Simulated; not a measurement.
# Neighbours in BeAu, shell by shell

BeAu in the cubic space group P2₁3, a = 4.620 Å. Cell and atoms were relaxed with LDA.

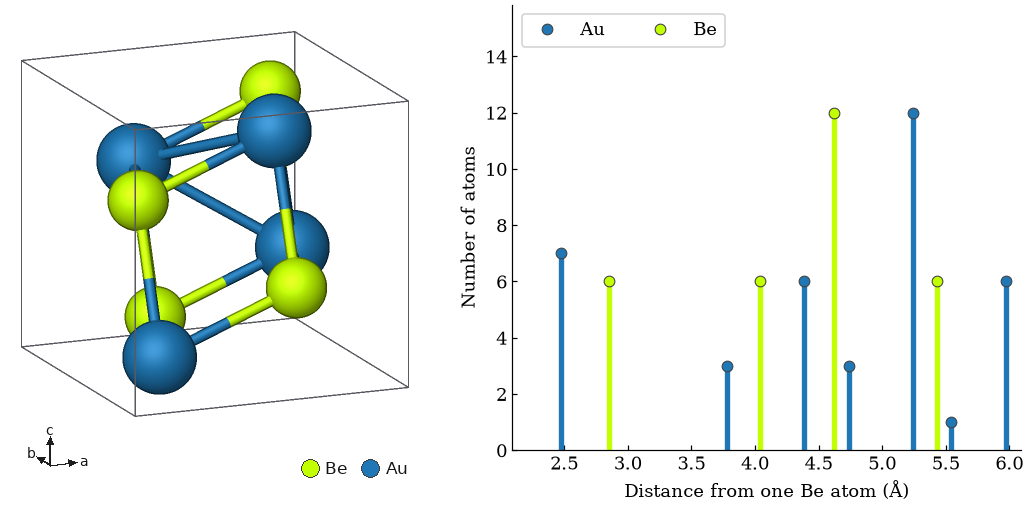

Counting outward from one Be, the atoms come in shells: 7 Au at 2.47 Å, 6 Be at 2.86 Å, 3 Au at 3.78 Å and 6 Be at 4.04 Å. A pair distribution function has its peaks at these distances, each broadened by the atoms' motion. The nearest other Be atoms lie 2.86 Å away, 1.15 times as far as the first shell.

| distance (Å) | element | atoms |
| --- | --- | --- |
| 2.473 | Au | 7 |
| 2.855 | Be | 6 |
| 3.778 | Au | 3 |
| 4.040 | Be | 6 |
| 4.389 | Au | 6 |
| 4.619 | Be | 12 |
| 4.742 | Au | 3 |
| 5.241 | Au | 12 |
| 5.431 | Be | 6 |
| 5.540 | Au | 1 |
| 5.973 | Au | 6 |

Measured cost: 62 s on 4 threads of AMD EPYC 9R14 (Zen 4), shared host (cell relaxation, LDA, BeAu, 8 atoms, k-mesh 14×14×14, cutoff 420 eV).
